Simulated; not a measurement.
# Electron–phonon coupling of LuAs on finer and finer meshes

LuAs (space group Fm3̄m, No. 225); a = 5.609 Å. Computed with PBEsol. λ is the coupling constant of electrons and phonons, and the mesh of the coupling is the one on which the scattering of electrons was summed.

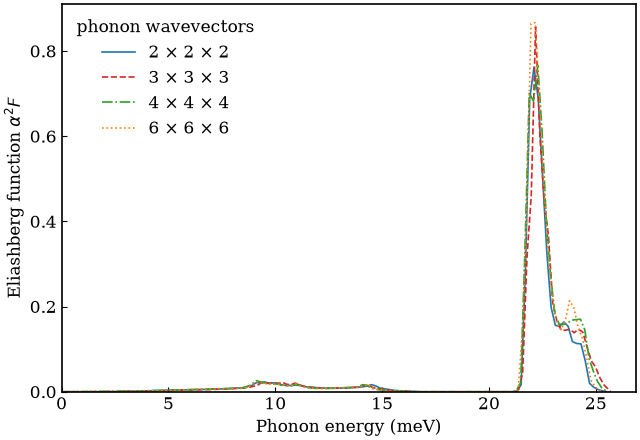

```
phonon wavevectors      k-points  mesh of the coupling      λ  resistivity at 300 K (μΩ cm)
         2 × 2 × 2     8 × 8 × 8          12 × 12 × 12  0.106                          17.8
         3 × 3 × 3     9 × 9 × 9          12 × 12 × 12  0.105                          17.7
         4 × 4 × 4  16 × 16 × 16          24 × 24 × 24  0.119                          16.8
         6 × 6 × 6  18 × 18 × 18          32 × 32 × 32  0.119                          16.9
```

From the coarsest to the finest set of meshes λ goes from 0.106 to 0.119; the last step changes it by 0.2 %. The table tells which of the meshes change from run to run. How far the last value still is from that of endlessly fine meshes can't be read off these runs.

Measured cost of the runs behind these results (DFPT phonons and electron-phonon coupling, PBEsol, LuAs, 2 atoms, cutoff 420 eV), all on 1 × NVIDIA GB200 (shared by up to 2 runs) with 16 threads of Arm Neoverse V2, shared host:

| k-mesh | q-mesh | dense mesh | wall time |
| --- | --- | --- | --- |
| 8×8×8 | 2×2×2 | 12×12×12 | 10 s |
| 9×9×9 | 3×3×3 | 12×12×12 | 13 s |
| 16×16×16 | 4×4×4 | 24×24×24 | 35 s |
| 18×18×18 | 6×6×6 | 32×32×32 | 2.1 min |
